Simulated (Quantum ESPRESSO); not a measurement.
# Monolayer MgAl2S4: surface electronic structure, part 5 of 7

Aim: the bands that angle-resolved photoemission would see on monolayer MgAl2S4, and the vacuum level.

Quantum ESPRESSO 7.5; DFT, PBEsol, plane waves, ultrasoft GBRV pseudopotentials, scalar-relativistic.

So far. Step 2 (The crystal that the slab is cut from): At this level the gap is 1.89 eV on the k-mesh of the self-consistent run, which can miss the band edges.

**6. Projected DOS and spectra (continued)**

Sums over each group's atoms; left-over states aren't shared out by site. Site centres, by row:

```tsv
group	element	shell	occupied states	centre of occupied part (eV)	centre up to the window's top (eV)
layer 1	S	3s	1.615	-12.32	-10.57
layer 1	S	3p	4.675	-3.738	-2.936
layer 2	Al	3s	0.7902	-7.916	-1.937
layer 2	Al	3p	1.616	-6.992	-2.49
layer 3	S	3s	1.713	-11.11	-10.36
layer 3	S	3p	5.111	-2.359	-2.084
middle	Mg	3s	0.5596	-6.685	-4.46
other layers	S	3s	3.328	-11.7	-10.47
other layers	S	3p	9.787	-3.017	-2.505
other layers	Al	3s	0.7902	-7.916	-1.937
other layers	Al	3p	1.616	-6.992	-2.49
```

Recipe: projected DOS times atomic cross section and asymmetry factor (unpolarised light, 54.7° from the beam), occupied states only, a Lorentzian width of 0.05 eV growing by 0.05 eV per eV of binding energy, and a resolution of 0.2 eV. Each atom is damped by exp[−depth/(λ cos θ)], θ = 75° from the normal, λ from the universal curve. Curves are cut 10 eV under the photon energy, above any shell that the free atom's threshold puts out of reach, or at the lower edge of the window: 10.6 eV at 21.2 eV, 15.9 eV at 150 eV, 15.9 eV at 1486.7 eV and 15.9 eV at 5414.7 eV. A star in tables and legends marks shells that hold the states left over by the projection (1.2 % of the filled ones), a stand-in for orbitals that the files don't project on. Matrix elements of the solid and inelastic losses aren't modelled, nor non-dipole terms, which matter above 3 keV.

Share of each shell in the spectrum's area (%), by photon energy:

```tsv
shell	21.2 eV	150 eV	1486.7 eV	5414.7 eV
S 3s	0.0	23.0	53.0	75.3
S 3p	98.3	71.6	40.6	18.1
Al 3s	0.8	2.2	4.5	5.4
Al 3p	0.7	3.0	1.1	0.4
```

**7. Bands by layer**

The bands are solved at chosen points on the fixed potential, and their plane-wave coefficients give each state's share by layer.

File bands.in:

```
&control
  calculation = 'bands'
  prefix = 'pes'
  outdir = './tmp'
  pseudo_dir = './pp'
  verbosity = 'high'
/
&system
  ibrav = 0
  nat = 7
  ntyp = 3
  ecutwfc = 40.0
  ecutrho = 200.0
  occupations = 'smearing'
  nbnd = 29
  smearing = 'fd'
  degauss = 0.00147
/
&electrons
  conv_thr = 7e-09
  mixing_beta = 0.3
  electron_maxstep = 120
  mixing_mode = 'local-TF'
  diago_full_acc = .true.
/
ATOMIC_SPECIES
S 32.0600 s_pbesol_v1.4.uspp.F.UPF
Al 26.9815 al_pbesol_v1.uspp.F.UPF
Mg 24.3050 mg_pbesol_v1.4.uspp.F.UPF
CELL_PARAMETERS angstrom
 3.641045120 -0.000000000 0.000000000
 -1.820522560 3.153237570 0.000000000
 0.000000000 0.000000000 24.038372240
ATOMIC_POSITIONS crystal
S 0.666666670 0.333333330 0.687466680
Al 0.333333330 0.666666670 0.646492830
S 0.333333330 0.666666670 0.556897070
Mg 0.666666670 0.333333330 0.500000000
S 0.000000000 0.000000000 0.443102930
Al 0.000000000 0.000000000 0.353507170
S 0.666666670 0.333333330 0.312533320
K_POINTS crystal
48
 0.33333333 0.33333333 0.00000000 1
 0.31666667 0.31666667 0.00000000 1
 0.30000000 0.30000000 0.00000000 1
 0.28333333 0.28333333 0.00000000 1
 0.26666667 0.26666667 0.00000000 1
 0.25000000 0.25000000 0.00000000 1
 ! [... 40 more points ...]
 0.36666667 0.26666667 0.00000000 1
 0.35000000 0.30000000 0.00000000 1
```

On the command line:

```console
$ OMP_NUM_THREADS=1 mpirun -n 8 pw.x -nk 8 -in bands.in > bands.out
```

What it wrote:

```text
[banner, memory and clock lines left out]
Program PWSCF v.7.5 starts

          URL

     Atomic positions and unit cell read from directory:
     ./tmp/pes.save/

     Message from routine setup:
     using ibrav=0 with symmetry is DISCOURAGED, use correct ibrav instead

     G-vector sticks info

     bravais-lattice index     =            0
     lattice parameter (alat)  =       6.8806  a.u.
     unit-cell volume          =    1862.4491 (a.u.)^3
     number of atoms/cell      =            7
     number of atomic types    =            3
     number of electrons       =        40.00
     number of Kohn-Sham states=           29
     kinetic-energy cutoff     =      40.0000  Ry
     charge density cutoff     =     200.0000  Ry
     Exchange-correlation= SLA  PW   PSX  PSC
                           (   1   4  10   8   0   0   0)

     celldm(1)=   6.880578  celldm(2)=   0.000000  celldm(3)=   0.000000
     celldm(4)=   0.000000  celldm(5)=   0.000000  celldm(6)=   0.000000

     crystal axes: (cart. coord. in units of alat)
               a(1) = (   1.000000  -0.000000   0.000000 )
               a(2) = (  -0.500000   0.866025   0.000000 )
               a(3) = (   0.000000   0.000000   6.602053 )

     reciprocal axes: (cart. coord. in units 2 pi/alat)
               b(1) = (  1.000000  0.577350 -0.000000 )
               b(2) = (  0.000000  1.154701 -0.000000 )
               b(3) = ( -0.000000 -0.000000  0.151468 )

     PseudoPot. # 1 for S  read from file:
     ./pp/s_pbesol_v1.4.uspp.F.UPF
     Pseudo is Ultrasoft + core correction, Zval =  6.0
     Generated by new atomic code, or converted to UPF format
     Using radial grid of  907 points,  6 beta functions with:
                l(1) =   0
                l(2) =   0
                l(3) =   1
                l(4) =   1
                l(5) =   2
                l(6) =   2
     Q(r) pseudized with  8 coefficients,  rinner =    1.300   1.300   1.300
                                                       1.300   1.300

     PseudoPot. # 2 for Al read from file:
     ./pp/al_pbesol_v1.uspp.F.UPF
     Pseudo is Ultrasoft + core correction, Zval =  3.0
     Generated by new atomic code, or converted to UPF format
     Using radial grid of  893 points,  3 beta functions with:
                l(1) =   0
                l(2) =   1
                l(3) =   2
     Q(r) pseudized with  8 coefficients,  rinner =    0.900   0.900   0.900
                                                       0.900   0.900

     PseudoPot. # 3 for Mg read from file:
     ./pp/mg_pbesol_v1.4.uspp.F.UPF
     Pseudo is Ultrasoft, Zval = 10.0
     Generated by new atomic code, or converted to UPF format
     Using radial grid of  821 points,  7 beta functions with:
                l(1) =   0
                l(2) =   0
                l(3) =   0
                l(4) =   1
                l(5) =   1
                l(6) =   2
                l(7) =   2
     Q(r) pseudized with  8 coefficients,  rinner =    1.200   1.200   1.200
                                                       1.200   1.200

     atomic species   valence    mass     pseudopotential
     S                 6.00    32.06000     S ( 1.00)
     Al                3.00    26.98150     Al( 1.00)
     Mg               10.00    24.30500     Mg( 1.00)

     12 Sym. Ops., with inversion, found ( 6 have fractional translation)

                                    s                        frac. trans.

      isym =  1     identity

 cryst.   s( 1) = (     1          0          0      )
                  (     0          1          0      )
                  (     0          0          1      )

 cart.    s( 1) = (  1.0000000  0.0000000  0.0000000 )
                  (  0.0000000  1.0000000  0.0000000 )
                  (  0.0000000  0.0000000  1.0000000 )

      isym =  2     180 deg rotation - cart. axis [1,0,0]

 cryst.   s( 2) = (     1          0          0      )    f =( -0.3333333 )
                  (    -1         -1          0      )       (  0.3333333 )
                  (     0          0         -1      )       ( -0.0000000 )

 cart.    s( 2) = (  1.0000000  0.0000000  0.0000000 )    f =( -0.5000000 )
                  (  0.0000000 -1.0000000  0.0000000 )       (  0.2886751 )
                  (  0.0000000  0.0000000 -1.0000000 )       ( -0.0000000 )

      isym =  3     120 deg rotation - cryst. axis [0,0,1]

 cryst.   s( 3) = (     0          1          0      )
                  (    -1         -1          0      )
                  (     0          0          1      )

 cart.    s( 3) = ( -0.5000000 -0.8660254  0.0000000 )
                  (  0.8660254 -0.5000000  0.0000000 )
                  (  0.0000000  0.0000000  1.0000000 )

      isym =  4     120 deg rotation - cryst. axis [0,0,-1]

 cryst.   s( 4) = (    -1         -1          0      )
                  (     1          0          0      )
                  (     0          0          1      )

 cart.    s( 4) = ( -0.5000000  0.8660254  0.0000000 )
                  ( -0.8660254 -0.5000000  0.0000000 )
                  (  0.0000000  0.0000000  1.0000000 )

      isym =  5     180 deg rotation - cryst. axis [0,1,0]

 cryst.   s( 5) = (    -1         -1          0      )    f =( -0.3333333 )
                  (     0          1          0      )       (  0.3333333 )
                  (     0          0         -1      )       ( -0.0000000 )

 cart.    s( 5) = ( -0.5000000 -0.8660254  0.0000000 )    f =( -0.5000000 )
                  ( -0.8660254  0.5000000  0.0000000 )       (  0.2886751 )
                  (  0.0000000  0.0000000 -1.0000000 )       ( -0.0000000 )

      isym =  6     180 deg rotation - cryst. axis [1,1,0]

 cryst.   s( 6) = (     0          1          0      )    f =( -0.3333333 )
                  (     1          0          0      )       (  0.3333333 )
                  (     0          0         -1      )       ( -0.0000000 )

 cart.    s( 6) = ( -0.5000000  0.8660254  0.0000000 )    f =( -0.5000000 )
                  (  0.8660254  0.5000000  0.0000000 )       (  0.2886751 )
                  (  0.0000000  0.0000000 -1.0000000 )       ( -0.0000000 )

      isym =  7     inversion

 cryst.   s( 7) = (    -1          0          0      )    f =( -0.3333333 )
                  (     0         -1          0      )       (  0.3333333 )
                  (     0          0         -1      )       ( -0.0000000 )

 cart.    s( 7) = ( -1.0000000  0.0000000  0.0000000 )    f =( -0.5000000 )
                  (  0.0000000 -1.0000000  0.0000000 )       (  0.2886751 )
                  (  0.0000000  0.0000000 -1.0000000 )       ( -0.0000000 )

      isym =  8     inv. 180 deg rotation - cart. axis [1,0,0]

[...]
k(    8) = (   0.2166667   0.3752777   0.0000000), wk =   0.0416667
        k(    9) = (   0.2000000   0.3464102   0.0000000), wk =   0.0416667
        k(   10) = (   0.1833333   0.3175426   0.0000000), wk =   0.0416667
        k(   11) = (   0.1666667   0.2886751   0.0000000), wk =   0.0416667
        k(   12) = (   0.1500000   0.2598076   0.0000000), wk =   0.0416667
        k(   13) = (   0.1333333   0.2309401   0.0000000), wk =   0.0416667
        k(   14) = (   0.1166667   0.2020726   0.0000000), wk =   0.0416667
        k(   15) = (   0.1000000   0.1732051   0.0000000), wk =   0.0416667
        k(   16) = (   0.0833333   0.1443376   0.0000000), wk =   0.0416667
[...]
cryst. coord.
[...]
k(   41) = (   0.4666667   0.0666667   0.0000000), wk =   0.0416667
        k(   42) = (   0.4500000   0.1000000   0.0000000), wk =   0.0416667
        k(   43) = (   0.4333333   0.1333333   0.0000000), wk =   0.0416667
        k(   44) = (   0.4166667   0.1666667   0.0000000), wk =   0.0416667
        k(   45) = (   0.4000000   0.2000000   0.0000000), wk =   0.0416667
        k(   46) = (   0.3833333   0.2333333   0.0000000), wk =   0.0416667
        k(   47) = (   0.3666667   0.2666667   0.0000000), wk =   0.0416667
        k(   48) = (   0.3500000   0.3000000   0.0000000), wk =   0.0416667

     Dense  grid:    89053 G-vectors     FFT dimensions: (  36,  36, 216)

     Smooth grid:    63669 G-vectors     FFT dimensions: (  27,  27, 192)

     Dynamical RAM for                 wfc:       3.52 MB

     Dynamical RAM for     wfc (w. buffer):       3.52 MB

     Dynamical RAM for           str. fact:       4.08 MB

     Dynamical RAM for           local pot:       0.00 MB

     Dynamical RAM for          nlocal pot:      13.23 MB

     Dynamical RAM for                qrad:       4.54 MB

     Dynamical RAM for          rho,v,vnew:      10.48 MB

     Dynamical RAM for           G-vectors:       5.58 MB

     Dynamical RAM for          h,s,v(r/c):       0.15 MB

     Dynamical RAM for          <psi|beta>:       0.05 MB

     Dynamical RAM for                 psi:       7.04 MB

     Dynamical RAM for                hpsi:       7.04 MB

     Dynamical RAM for                spsi:       7.04 MB

     Dynamical RAM for      wfcinit/wfcrot:       7.06 MB

     Dynamical RAM for           addusdens:      36.69 MB

     The potential is recalculated from file :
     ./tmp/pes.save/charge-density

     negative rho (up, down):  1.549E-04 0.000E+00
     Starting wfcs are   29 randomized atomic wfcs

     Band Structure Calculation
     Davidson diagonalization with overlap

     Computing kpt #:     1  of     6 on this pool

     Computing kpt #:     2  of     6 on this pool

     Computing kpt #:     3  of     6 on this pool

     Computing kpt #:     4  of     6 on this pool

     Computing kpt #:     5  of     6 on this pool

     Computing kpt #:     6  of     6 on this pool

     ethr =  1.75E-11,  avg # of iterations = 79.2

     End of band structure calculation

          k = 0.3333 0.5774 0.0000 (  7971 PWs)   bands (ev):

   -73.8792 -40.8576 -40.8576 -40.8277 -12.6763 -12.6763 -11.4442 -11.4442
    -6.1473  -6.1473  -5.0756  -5.0756  -3.7669  -3.5496  -3.5496  -3.1204
    -2.3145  -1.9304  -1.9304  -1.6086   3.4679   3.4679   4.6405   4.6405
     4.7666   6.5420   6.6132   6.6132   7.0169

          k = 0.3167 0.5485 0.0000 (  7953 PWs)   bands (ev):

   -73.8792 -40.8579 -40.8573 -40.8277 -12.6832 -12.6831 -11.4736 -11.4211
    -6.1608  -6.1533  -5.0503  -5.0304  -3.7879  -3.5586  -3.5508  -3.0815
    -2.3145  -1.9409  -1.9206  -1.5808   3.3931   3.5512   4.5237   4.7324
     4.7951   6.4300   6.4838   6.5432   7.0486

          k = 0.3000 0.5196 0.0000 (  7973 PWs)   bands (ev):

   -73.8792 -40.8582 -40.8569 -40.8277 -12.7052 -12.7048 -11.5121 -11.4025
    -6.1823  -6.1632  -4.9666  -4.9269  -3.8189  -3.6103  -3.5431  -2.9818
    -2.3076  -1.9797  -1.8770  -1.5108   3.3468   3.6311   4.4008   4.7999
     4.8582   6.2418   6.2789   6.4219   7.0083

          k = 0.2833 0.4907 0.0000 (  7967 PWs)   bands (ev):

   -73.8792 -40.8583 -40.8566 -40.8277 -12.7438 -12.7429 -11.5599 -11.3895
    -6.1923  -6.1577  -4.8450  -4.7831  -3.8332  -3.6706  -3.5542  -2.8533
    -2.2816  -2.0303  -1.8082  -1.4179   3.3350   3.7073   4.2944   4.8288
     4.9322   6.0462   6.0952   6.3225   6.8838

          k = 0.2667 0.4619 0.0000 (  7981 PWs)   bands (ev):

   -73.8792 -40.8584 -40.8562 -40.8277 -12.7994 -12.7975 -11.6168 -11.3832
    -6.1777  -6.1243  -4.7021  -4.6124  -3.8304  -3.7220  -3.5789  -2.7156
    -2.2322  -2.0802  -1.7216  -1.3127   3.3585   3.7762   4.2163   4.8125
     4.9935   5.8521   5.9600   6.2788   6.7341

          k = 0.2500 0.4330 0.0000 (  7981 PWs)   bands (ev):

   -73.8793 -40.8584 -40.8559 -40.8278 -12.8708 -12.8676 -11.6824 -11.3844
[...]
5.0170   5.6610   5.8907   6.2932   6.5999

          k = 0.2333 0.4041 0.0000 (  7971 PWs)   bands (ev):

[...]
4.9881   5.4771   5.8904   6.3305   6.5051

          k = 0.2167 0.3753 0.0000 (  7985 PWs)   bands (ev):

[...]
4.9136   5.3070   5.9442   6.2830   6.4533

          k = 0.2000 0.3464 0.0000 (  7959 PWs)   bands (ev):

[...]
4.8164   5.1650   6.0289   6.1522   6.4096

          k = 0.1833 0.3175 0.0000 (  7965 PWs)   bands (ev):

[...]
4.7392   5.0853   6.0172   6.0826   6.3226

          k = 0.1667 0.2887 0.0000 (  7949 PWs)   bands (ev):

[...]
4.7479   5.1078   5.8883   5.9519   6.3759

          k = 0.1500 0.2598 0.0000 (  7943 PWs)   bands (ev):

[...]
4.8421   5.2207   5.7536   5.7627   6.4343

          k = 0.1333 0.2309 0.0000 (  7941 PWs)   bands (ev):

[...]
4.9655   5.3767   5.5638   5.6386   6.3309

          k = 0.1167 0.2021 0.0000 (  7915 PWs)   bands (ev):

[...]
5.0692   5.4038   5.4990   5.5465   6.1877

          k = 0.1000 0.1732 0.0000 (  7891 PWs)   bands (ev):

[...]
5.0857   5.3136   5.3941   5.6234   5.9906

          k = 0.0833 0.1443 0.0000 (  7885 PWs)   bands (ev):

[...]
4.9979   5.2857   5.2920   5.5758   5.7269

[...]
k = 0.4667 0.3464 0.0000 (  7990 PWs)   bands (ev):

[...]
5.3113   5.3950   5.7060   6.0778   6.5812

          k = 0.4500 0.3753 0.0000 (  7971 PWs)   bands (ev):

[...]
5.3583   5.4183   5.6844   6.0944   6.4828

          k = 0.4333 0.4041 0.0000 (  7971 PWs)   bands (ev):

[...]
5.2970   5.3028   5.8301   6.2151   6.4313

          k = 0.4167 0.4330 0.0000 (  7949 PWs)   bands (ev):

[...]
5.1391   5.2510   5.8677   6.4326   6.5446

          k = 0.4000 0.4619 0.0000 (  7977 PWs)   bands (ev):

[...]
4.9860   5.3083   5.8628   6.4729   6.9707

          k = 0.3833 0.4907 0.0000 (  7981 PWs)   bands (ev):

[...]
-6.2708  -6.2639  -4.7935  -4.7150  -3.9358  -3.7490  -3.3288  -2.9554
    -2.2647  -2.0520  -1.7942  -1.3887   3.1782   3.6537   4.3371   4.6398
     4.8638   5.5464   5.9190   6.5327   7.4028

          k = 0.3667 0.5196 0.0000 (  7969 PWs)   bands (ev):

   -73.8792 -40.8583 -40.8569 -40.8277 -12.6979 -12.6979 -11.4989 -11.4106
    -6.2073  -6.2017  -4.9477  -4.9010  -3.8593  -3.6755  -3.4144  -3.0220
    -2.3026  -2.0025  -1.8557  -1.5033   3.2840   3.6345   4.4369   4.7502
     4.8176   5.9244   6.1256   6.5906   7.3584

          k = 0.3500 0.5485 0.0000 (  7957 PWs)   bands (ev):

   -73.8792 -40.8580 -40.8573 -40.8277 -12.6822 -12.6822 -11.4706 -11.4235
    -6.1634  -6.1597  -5.0479  -5.0261  -3.7946  -3.5988  -3.4992  -3.0883
    -2.3138  -1.9562  -1.9053  -1.5801   3.3797   3.5574   4.5384   4.7077
     4.7995   6.3238   6.4338   6.6202   7.1335

     XML data file, pseudopotentials, collected wavefunctions

                                        0.00s GPU  (     487 calls)
```

Elapsed: 73 s, on 8 MPI ranks of Arm Neoverse N1, shared host; 9.7 min of CPU time.

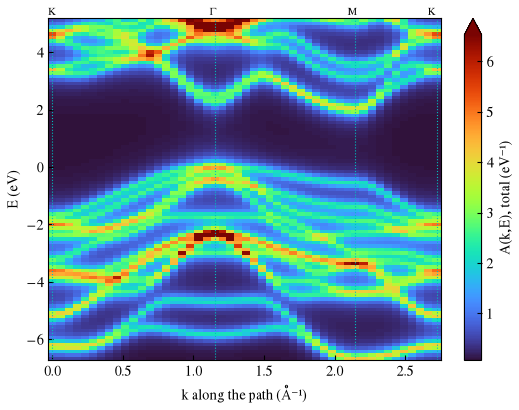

A(k,E), total over k along the path and E. Zero: valence-band maximum.

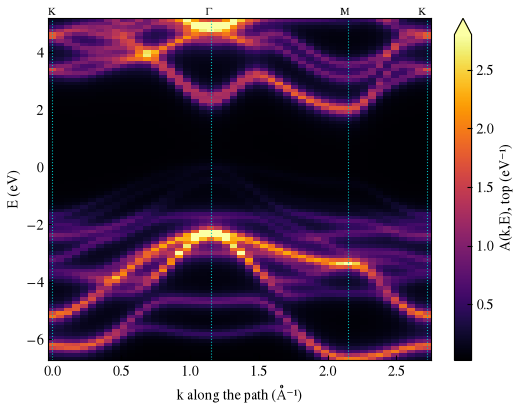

A(k,E), top over k along the path and E. Zero: valence-band maximum.

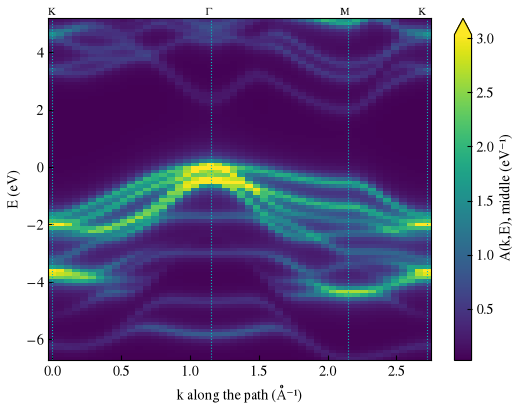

A(k,E), middle over k along the path and E. Zero: valence-band maximum.

Peaks of A(k,E) at the labelled points: for each region the eleven nearest the zero at most, each over 6 % of that point's highest, and the highest may be left out; weight and spread sum the levels within three half widths or 0.3 eV, so near peaks share levels. Peaks of the spectral function, the first 40 of 80 rows:

```tsv
point	weight on	E (eV)	A (1/eV)	weight near the peak	rms spread of levels (eV)
K	total	-6.24	4.356	2	0
K	total	-5.16	4.43	2	0
K	total	-3.64	5.312	4	0.235
K	total	-3.22	2.903	3	0.202
K	total	-2.38	2.974	3	0.181
K	total	-2.02	5.006	4	0.25
K	total	-1.72	3.107	3	0.152
K	total	3.38	4.37	2	0
K	total	4.58	5.71	3	0.059
K	top	-6.24	1.966	0.907	0
K	top	-5.16	2.088	0.959	0
K	top	-3.64	0.655	0.647	0.261
K	top	-3.2	0.797	0.537	0.211
K	top	-2.4	0.948	0.566	0.177
K	top	-2.02	0.578	0.766	0.3
K	top	-1.7	0.548	0.372	0.16
K	top	3.38	1.607	0.737	0
K	top	4.56	1.956	0.981	0.051
K	middle	-6.24	0.354	0.155	0
K	middle	-3.64	3.303	2.256	0.193
K	middle	-3.24	1.063	1.558	0.165
K	middle	-2.02	3.212	2.13	0.198
K	middle	3.38	0.831	0.377	0
K	middle	4.62	1.501	0.822	0.063
Γ	total	-5.84	2.191	1	0
Γ	total	-4.68	2.228	1	0
Γ	total	-2.98	2.623	1	0
Γ	total	-2.32	8.76	4	0.001
Γ	total	-1.74	2.772	1	0
Γ	total	-0.44	4.804	4	0.221
Γ	total	0	4.768	4	0.221
Γ	total	2.28	2.842	2	0.122
Γ	total	2.48	2.844	2	0.122
Γ	total	4.42	3.367	2	0.158
Γ	total	4.9	10.32	6	0.107
Γ	top	-5.84	0.484	0.216	0
Γ	top	-4.68	0.821	0.371	0
Γ	top	-2.98	0.978	0.354	0
Γ	top	-2.32	4.269	1.982	0.001
Γ	top	-1.76	0.789	0.241	0
```

States with weight above 0.08 nearest the zero at K of the zone, within the window kept, -6.7 to 5.2 eV (levels that the program groups as degenerate share a row):

```tsv
E (eV)	weight, total	weight, top	weight, middle
-5.16	2.00	0.96	0.05
-3.85	1.00	0.11	0.70
-3.63	2.00	0.22	1.28
-3.20	1.00	0.32	0.28
-2.40	1.00	0.39	0.21
-2.01	2.00	0.17	1.37
-1.69	1.00	0.20	0.55
3.38	2.00	0.74	0.38
4.56	2.00	0.77	0.41
4.68	1.00	0.21	0.41
```

States with weight above 0.08 nearest the zero at Γ of the zone, within the window kept, -6.7 to 5.2 eV (levels that the program groups as degenerate share a row):

```tsv
E (eV)	weight, total	weight, top	weight, middle
-4.67	1.00	0.37	0.20
-2.99	1.00	0.35	0.22
-2.33	2.00	0.99	0.01
-2.33	2.00	0.99	0.01
-1.73	1.00	0.24	0.37
-0.44	2.00	0.04	1.75
0.00	2.00	0.05	1.70
2.25	1.00	0.46	0.07
2.50	1.00	0.46	0.06
4.38	1.00	0.32	0.23
```

States with weight above 0.08 nearest the zero at M of the zone, within the window kept, -6.7 to 5.2 eV (levels that the program groups as degenerate share a row):

```tsv
E (eV)	weight, total	weight, top	weight, middle
-3.35	1.00	0.49	0.02
-3.34	1.00	0.49	0.01
-2.93	1.00	0.22	0.41
-2.30	1.00	0.29	0.39
-1.88	1.00	0.26	0.39
-1.37	1.00	0.03	0.87
-0.55	1.00	0.03	0.83
1.97	1.00	0.43	0.09
2.08	1.00	0.47	0.05
3.11	1.00	0.37	0.20
```

(Continued in part 6 of 7.)

[Logs are printed without paths, hosts, clocks, repeated set-up lines and the standing remarks that a program may print on its own settings, such as how far it seeks lower states.]

[Hosts, paths, dates, database ids (printed as entryN), source tags and the programs' standing remarks are cut or masked in the printed files.]

[Maps of the electrostatic potential energy from the unnamed code leave out the sawtooth potential of an applied field or a dipole correction, so their vacuum need not be flat; work functions include it.]
